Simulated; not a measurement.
# NbB2 (P6/mmm): from the cell to its phonons, part 2 of 3

Aim: the vibrations of NbB2 (P6/mmm), their spectra, and whether the structure is stable.

DFT PBEsol, scalar-relativistic, plane waves, PAW.

So far: Starting point; Relaxation. The relaxed cell has a = 3.095, c = 3.289 Å (conventional setting).

The database entry behind the starting cell differs from later determinations by our own check (an axis about 1.2 % long against later determinations), so it need not match the best structure at ambient conditions.

**3. Relaxing to small forces for the phonons**

Phonons need a cell at rest on their own settings, so the relaxation is repeated with tight tolerances on forces and stress on the k mesh and occupations of the first response run.

input.yaml reads:

```yaml
crystal:
  lattice:
    - [3.0954619741, 0.0, 0.0]
    - [-1.5477309871, 2.680748706, 0.0]
    - [0.0, 0.0, 3.28908706]
  atoms:
    - { symbol: Nb, position: [0.0, 0.0, 0.0] }
    - { symbol: B, position: [0.3333333333, 0.6666666667, 0.5] }
    - { symbol: B, position: [0.6666666667, 0.3333333333, 0.5] }
kpoints:
  mp_grid: { grid: [18, 18, 16] }
hamiltonian:
  xc: pbesol
scf:
  occupations: { method: methfessel_paxton, width: 0.2 }
output:
  forces: true
  stress: true
  eigenvalues: true
  write_density: true
  write_potential: true
  elf: true
  volumetric_format: npy
relax:
  adjacent_minimum: "off"
  f_tol: 0.001
  max_steps: 60
  cell: { stress_tol: 0.01 }
```

Started as:

```console
$ dft run input.yaml --threads 4 --pin off --max-ram 14336MiB --backend cpu --events-out ev --progress --plain --runs-dir out
```

Numbers of over 12 decimals in the logs are rounded to 6 here.

The program printed:

```text
[...]
Crystal: 3 atoms, lattice volume = 27.293 Å³
Basis set: ecut = 420 eV, 551 PW (Γ), exchange–correlation on 48×48×48 points (8 copies of the dense FFT grid, shifted against one another)
Bands: 14, of which v1, the nominal top of the filled ones, is band 10 counted from 1 (9 counted from 0)
Symmetry: 24 space group operations
[...]
k-points: 333 of 5184
[...]
--- Relaxed structure (3 steps of the walk, 3 accepted, 1 SCFs on fresh bases) ---
[...]
cell:  # Å, volume = 27.2913 Å³
    - [3.095810, 2.887075930413648e-11, 0.0]
    - [-1.547905, 2.681050, 0.0]
    - [0.0, 0.0, 3.288097]
  atoms:
    - { symbol: Nb, position: [0, 0, 0.0] }
    - { symbol: B, position: [0.333333, 0.666667, 0.500000] }
    - { symbol: B, position: [0.666667, 0.333333, 0.500000] }
[key lines of the parts left out:]
SCF converged after 4 iterations
Free energy (F): -4803.153699 eV
Fermi energy:    18.689644 eV
P = ⅓ Tr σ = 0.0024 GPa (0.024 kbar)
```

It took 6.2 s on 4 threads of Arm Neoverse V2, shared host; peak memory 0.43 GiB.

Little changed from the start: no atom moved by 0.005 Å and no cell edge by 0.1 %.

Numbers from this step:

- pressure: 0.002415 GPa
- volume per atom: 9.097 Å³

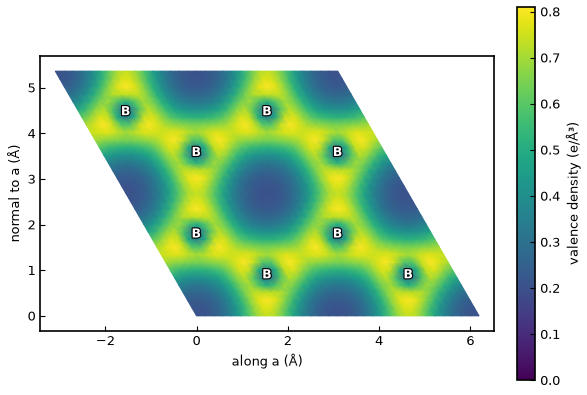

Valence density in the ab plane at fractional z = 0.500, with atoms of B within 0.2 Å of it. It is the smooth field of the valence electrons, not physical close to the nuclei.

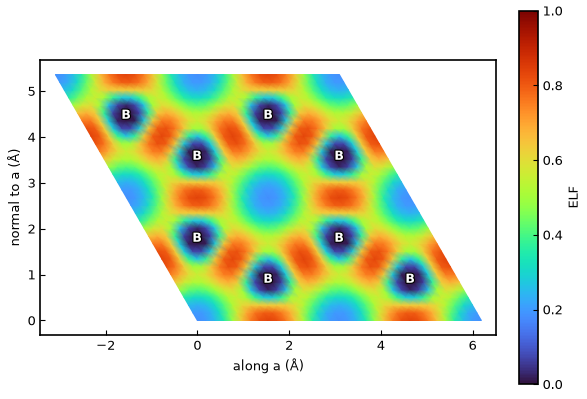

ELF in the ab plane at fractional z = 0.500, with atoms of B within 0.2 Å of it. It is the smooth field of the valence electrons, not physical close to the nuclei.

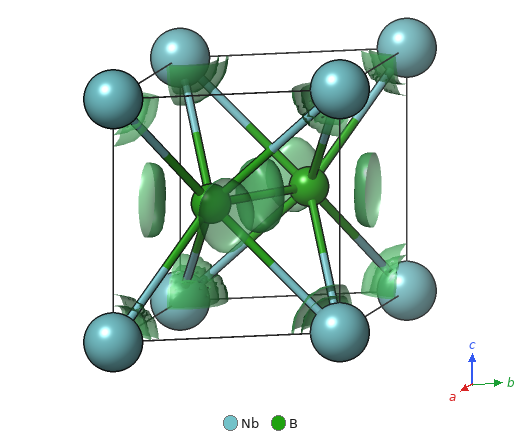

Surface of ELF = 0.76.

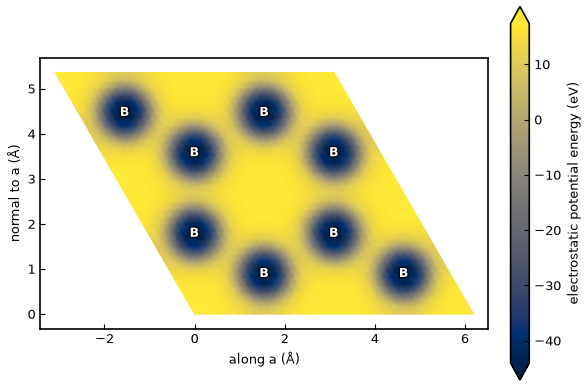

Electrostatic potential energy in the ab plane at fractional z = 0.500, with atoms of B within 0.2 Å of it. With pseudopotentials it is smooth inside the atoms' cores, unlike the true potential.

The forces vanish by symmetry and the pressure is 0.002 GPa, within the tolerances set. The cell now holds 9.10 Å³/atom.

**4. Zone-centre response**

The zone centre comes first: it holds the modes that light can see, as far as symmetry allows. No field response is asked, since the mesh shows no gap.

input.yaml, the sections that differ from step 3:

```yaml
crystal:
  lattice:
    - [3.0958103304, 0.0, 0.0]
    - [-1.5479051652, 2.6810503914, 0.0]
    - [0.0, 0.0, 3.288097148]
  atoms:
    - { symbol: Nb, position: [0.0, 0.0, 0.0] }
    - { symbol: B, position: [0.3333333333, 0.6666666667, 0.5] }
    - { symbol: B, position: [0.6666666667, 0.3333333333, 0.5] }
output:
  eigenvalues: true
phonons:
  method: dfpt
# kpoints, hamiltonian, scf: as in step 3
# relax: removed
```

The program printed:

```text
zone centre: on kpoints.mp_grid the ground state, and the responses unless they are solved on pairs of k-points, stand on 819 of the mesh's 5184 k-points, reduced under 4 symmetry operations, with k and −k counted as one. Each operation leaves every solved displacement unchanged or reverses it
[...]
Crystal: 3 atoms, lattice volume = 27.291 Å³
Basis set: ecut = 420 eV, 551 PW (Γ), exchange–correlation on 48×48×48 points (8 copies of the dense FFT grid, shifted against one another)
Bands: 14, of which v1, the nominal top of the filled ones, is band 10 counted from 1 (9 counted from 0)
Symmetry: 24 space group operations
k-points: 819 of 5184 (irreducible under 4 space group operations, time reversal used)
[...]
SCF iter   1: F=—  HF=-4803.156027 eV  |F-HF|=—  |Δ(HF+E_count)|=         —  Δρ=4.58e-3  dr2=7.88e-3  ethr=1.77e-3  ⟨swp⟩=5.2  Hψ=58293  notcnv=0
[...]
SCF iter   8: F=-4803.153699 eV  HF=-4803.153699 eV  |F-HF|=9.09e-13  |Δ(HF+E_count)|=  2.73e-12  S|Δr|=    0.00e0  Δρ=4.54e-8  dr2=1.96e-13  ethr=1.00e-12  ⟨swp⟩=5.7  Hψ=45660  notcnv=0
SCF 1 converged in 8 iterations: F = -4803.153699 eV  dr2 = 1.96e-13
[...]
DFPT response loops at Γ: preconditioner auto → Kerker (q_TF=auto, 2.569 Å⁻¹) (partly filled bands, converged f_vac=0.000); β = 1.00, the filter's whole step (`scf.mixing.beta` (0.50) is not read by the response loops under this deck's `scf.mixing.preconditioner`; to damp them name `kerker` or `kerker_dos`, under which they read `scf.mixing.beta`, and type it under 1.00, their step now; both keys bind the ground state too); Broyden in place of MSR1
SCF converged after 8 iterations
[...]
Free energy (F): -4803.153699 eV
[...]
Internal energy: -4803.154219 eV  (E = F + TS)
E sigma→0 (E₀):  -4803.153829 eV
Entropy (-TS):   0.000520 eV (0.173 meV/atom)
Fermi energy:    18.689644 eV
[...]
--- Band table (eV; the first three rows and the last of 819) ---
  k-point 0: bands = [... 6 lower, 14.2355, 14.2967, 15.5548, 19.9263, 19.9263, 21.8893, 21.8893, 22.9056]
  k-point 1: bands = [... 6 lower, 14.2803, 14.2803, 15.8044, 19.6449, 19.6449, 21.7428, 21.7428, 22.9563]
  k-point 2: bands = [... 6 lower, 14.4145, 14.4145, 16.3044, 19.0539, 19.0539, 21.3346, 21.3346, 22.9439]
  k-point 818: bands = [... 6 lower, 12.5773, 13.6719, 14.2798, 20.7334, 21.9337, 22.2307, 23.8424, 25.4779]
--- Phonons (Γ-DFPT): 4 representative perturbations + reference, on 819 of 5184 k-points (Σ response iterations 12) ---
  k mesh reduced under 4 symmetry operations, with k and −k counted as one. Each operation leaves every solved displacement unchanged or reverses it
  ASR residual: 2.971e-5 → 0.000e0 eV/Å²; symmetrization residual: 9.845e-7 eV/Å²
  ASR residual per site (eV/Å²): 2.97e-5 6.93e-6 6.93e-6
  Γ frequencies (cm⁻¹): 0.00 0.00 0.00 431.78 431.78 488.13 551.96 808.07 808.07
  non-analytic LO–TO correction: not included (Born effective charges unavailable; polar crystals: no LO–TO splitting at Γ)
```

The job ended after 27 s (4 threads; peak memory 1.2 GiB; 98 s of CPU time).

Reading the cycles: dr2 is the Hartree energy of the density residual (eV), the measure of convergence; HF is the Harris–Foulkes estimate of the energy, which meets the free energy F at convergence.

Numbers from this step:

| Property | Result |
| --- | --- |
| sum-rule residual before enforcement | 2.97e-5 eV/Å² |
| point group | 6/mmm |
| highest optical mode at the zone centre (no LO-TO term) | 808.1 cm⁻¹ |
| lowest optical zone-centre mode | 431.8 cm⁻¹ |

Patterns of degenerate modes are one choice out of their space. Modes at Γ, with each element's share of the kinetic energy:

```
mode  frequency (cm⁻¹)  symmetry  Nb %  B %
   1               0.0  acoustic    81   19
   2               0.0  acoustic    81   19
   3               0.0  acoustic    81   19
   4             431.8       E1u    19   81
   5             431.8       E1u    19   81
   6             488.1       A2u    19   81
   7             552.0       B1g     0  100
   8             808.1       E2g     0  100
   9             808.1       E2g     0  100
```

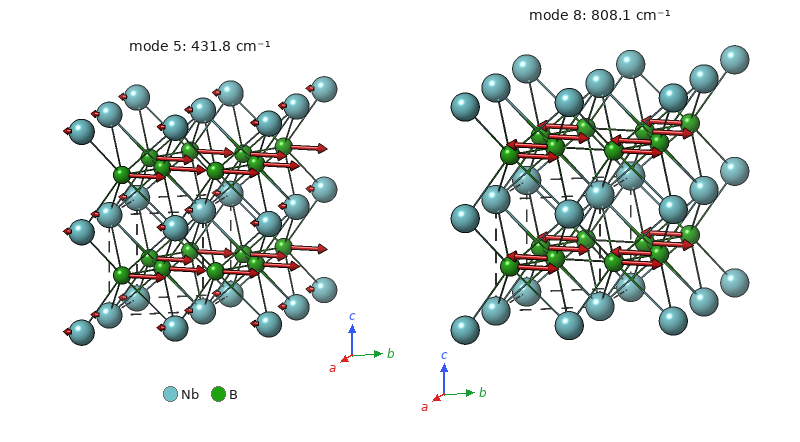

Displacement patterns of modes 5 and 8 at Γ; arrows are exaggerated. 2×2×2 cells are drawn. Some periodic images of atoms are drawn too.

Before it was imposed, the acoustic sum rule was missed by 3.0e-5 eV/Å². Small misses are needed for a sound result but don't prove that mesh and cutoff are converged. The lowest optical mode is real, 432 cm⁻¹.

**5. Response at finite wavevector**

Stability and thermal properties need the whole zone. Linear response on a 3×3×4 q mesh gives force constants as far as a supercell of that size would.

Edit input.yaml of step 4 so:

```diff
@@ -19 +19,9 @@
   method: dfpt
+  qmesh: [3, 3, 4]
+  temperatures: { t_max: 1000, t_step: 50 }
+  qpath:
+    path:
+      - [[0.0, 0.0, 0.0], [0.5, 0.0, 0.0], [0.33333333, 0.33333333, 0.0], [0.0, 0.0, 0.0], [0.0, 0.0, 0.5], [0.5, 0.0, 0.5], [0.33333333, 0.33333333, 0.5], [0.0, 0.0, 0.5]]
+      - [[0.5, 0.0, 0.5], [0.5, 0.0, 0.0]]
+      - [[0.33333333, 0.33333333, 0.5], [0.33333333, 0.33333333, 0.0]]
+    npoints: 10
```

The program printed:

```text
[...]
Crystal: 3 atoms, lattice volume = 27.291 Å³
Basis set: ecut = 420 eV, 551 PW (Γ), exchange–correlation on 48×48×48 points (8 copies of the dense FFT grid, shifted against one another)
Bands: 14, of which v1, the nominal top of the filled ones, is band 10 counted from 1 (9 counted from 0)
Symmetry: 24 space group operations
k-points: 333 of 5184
[...]
SCF iter   1: F=—  HF=-4803.156023 eV  |F-HF|=—  |Δ(HF+E_count)|=         —  Δρ=4.58e-3  dr2=7.88e-3  ethr=1.77e-3  ⟨swp⟩=5.2  Hψ=23730  notcnv=0
[...]
SCF iter   8: F=-4803.153699 eV  HF=-4803.153699 eV  |F-HF|=0.00e0  |Δ(HF+E_count)|=  3.64e-12  S|Δr|=    0.00e0  Δρ=4.57e-8  dr2=1.96e-13  ethr=1.00e-12  ⟨swp⟩=5.7  Hψ=18631  notcnv=0
SCF 1 converged in 8 iterations: F = -4803.153699 eV  dr2 = 1.96e-13
[...]
phonons: the bands overlap, so this run is a metal and interpolates without the dipole-dipole term. If the crystal is really an insulator or semiconductor, its LO-TO splitting is missing
NSCF: frozen V_eff on 333 k-points
[...]
DFPT response loops at q = (0, 0, 0) (fractional): preconditioner auto → Kerker (q_TF=auto, 2.569 Å⁻¹) (partly filled bands, converged f_vac=0.000); β = 1.00, the filter's whole step (`scf.mixing.beta` (0.50) is not read by the response loops under this deck's `scf.mixing.preconditioner`; to damp them name `kerker` or `kerker_dos`, under which they read `scf.mixing.beta`, and type it under 1.00, their step now; both keys bind the ground state too); Broyden in place of MSR1
[...]
SCF converged after 8 iterations
[...]
Free energy (F): -4803.153699 eV
[...]
Internal energy: -4803.154219 eV  (E = F + TS)
E sigma→0 (E₀):  -4803.153829 eV
Entropy (-TS):   0.000520 eV (0.173 meV/atom)
Fermi energy:    18.689644 eV
[...]
--- Band table (eV; the first three rows and the last of 333) ---
  k-point 0: bands = [... 6 lower, 14.2355, 14.2967, 15.5548, 19.9263, 19.9263, 21.8893, 21.8893, 22.9056]
  k-point 1: bands = [... 6 lower, 14.2803, 14.2803, 15.8044, 19.6449, 19.6449, 21.7428, 21.7428, 22.9563]
  k-point 2: bands = [... 6 lower, 14.4145, 14.4145, 16.3044, 19.0539, 19.0539, 21.3346, 21.3346, 22.9439]
  k-point 332: bands = [... 6 lower, 12.4745, 14.2829, 14.2829, 20.9534, 23.3872, 23.3872, 23.8088, 23.8088]
--- Phonons (Γ-DFPT): 4 representative perturbations + reference (Σ response iterations 12) ---
  ASR residual: 2.864e-5 → 0.000e0 eV/Å²; symmetrization residual: 8.139e-7 eV/Å²
  ASR residual per site (eV/Å²): 2.86e-5 7.03e-6 7.03e-6
  Γ frequencies (cm⁻¹): 0.00 0.00 0.00 431.78 431.78 488.13 551.96 808.07 808.07
--- Phonons (arbitrary-q DFPT): 9 irreducible q on the 3×3×4 mesh ---
  q = [0.0000, 0.0000, 0.0000] (star 1, of the zone-centre solve; hermiticity 1.02e-7, symmetrization 1.18e-13): -0.00 -0.00 0.00 431.78 431.78 488.13 551.96 808.07 808.07
  q = [0.0000, 0.0000, 0.2500] (star 2, 4 solved perturbations in 4096 linear systems a pass and spin channel, the states on 1456 of 5184 k-point pairs; hermiticity 2.20e-7, symmetrization 5.96e-14): 124.86 124.86 164.86 423.36 423.36 519.15 536.89 788.62 788.62
[...]
q = [0.0000, 0.3333, 0.0000] (star 6, 6 solved perturbations on 1539 of 5184 k-point pairs; hermiticity 1.39e-7, symmetrization 1.78e-12): 172.43 186.38 236.79 488.93 493.11 521.74 618.12 773.08 787.89
[...]
sum rule: each row above includes the acoustic sum rule's correction from the zone centre's row sums; it moved no ω² by more than (0.42 cm⁻¹)²
  mesh force constants: q→R imaginary residual 0.00e0; ASR residual 2.864e-5 → 0.000e0 eV/Å²; symmetrization residual 2.487e-14 eV/Å²
  interpolated dispersion: 93 rows × 9 modes
  density of states and harmonic sums: on the 24×24×20 q-mesh, interpolated from the force constants of a 3×3×4 supercell (no non-analytic term)
  largest difference from the sums on the solved wave vectors: F 1.54e-2 eV, S 2.26e-5 and C_V 7.16e-6 eV/K
  zero-point energy: 0.267237 eV/cell   skipped modes (ω ≤ 0): 3   left out of the sums: 2.89e-5 of the cell's modes: C_V's classical limit lies that fraction below 3 k_B per atom; for a crystal, a wire or a layer, F and S can be off by more, and a phonons.interpolated_qmesh denser along its periods is the remedy for the sampling
```

Wall time 6.5 min (4 threads); peak memory 2.7 GiB; 25 min of CPU time.

Numbers from this step:

```
sum-rule residual before enforcement                       : 2.86e-5 eV/Å²
lowest frequency on the path                               : 0 cm⁻¹
highest frequency on the path or at a solved wavevector    : 823.6 cm⁻¹
mean frequency                                             : 479 cm⁻¹
Debye temperature (second moment)                          : 981 K
logarithmic mean frequency                                 : 415.9 cm⁻¹
lowest mode on the q mesh (acoustic modes at Γ apart)      : 124.9 cm⁻¹
zero-point energy per atom                                 : 89.08 meV
heat capacity at 300 K                                     : 16.17 J/(mol atoms K)
vibrational entropy at 300 K                               : 13.10 J/(mol atoms K)
edges of the widest gap between branches, on path and mesh : 252.4, 423.4 cm⁻¹
```

Frequencies (cm⁻¹) solved at each irreducible wavevector; negative means imaginary. Frequencies by wavevector, by row:

```
q in reciprocal lattice units  star  mode 1  mode 2  mode 3  mode 4  mode 5  mode 6  mode 7  mode 8  mode 9
                        0 0 0     1       0       0       0   431.8   431.8   488.1     552   808.1   808.1
                     0 0 0.25     2   124.9   124.9   164.9   423.4   423.4   519.1   536.9   788.6   788.6
                     0 0 -0.5     1   170.3   170.3   217.2   429.2   429.2   562.8   564.1   788.1   788.1
                   0 0.3333 0     6   172.4   186.4   236.8   488.9   493.1   521.7   618.1   773.1   787.9
                0 0.3333 0.25    12   189.9   194.9   238.8   480.8   514.7   543.4   615.4   770.8   784.4
                0 0.3333 -0.5     6   172.5   186.7   222.2   477.8   524.9   573.1   601.1   782.5   790.4
              0.3333 0.3333 0     2   204.8   231.5   231.5   485.4   485.4   575.4   702.9   702.9   823.6
           0.3333 0.3333 0.25     4   212.8     230     230   534.6   534.6   587.4   689.8   689.8   798.1
           0.3333 0.3333 -0.5     2   167.1   234.9   234.9   573.1   573.1   603.5   664.1   664.1   772.5
```

(Part 2 of 3 ends here.)

[Logs are printed without paths, hosts, clocks, repeated set-up lines and the standing remarks that a program may print on its own settings, such as how far it seeks lower states.]

[Hosts, paths, dates, database ids (printed as entryN), source tags and the programs' standing remarks are cut or masked in the printed files.]
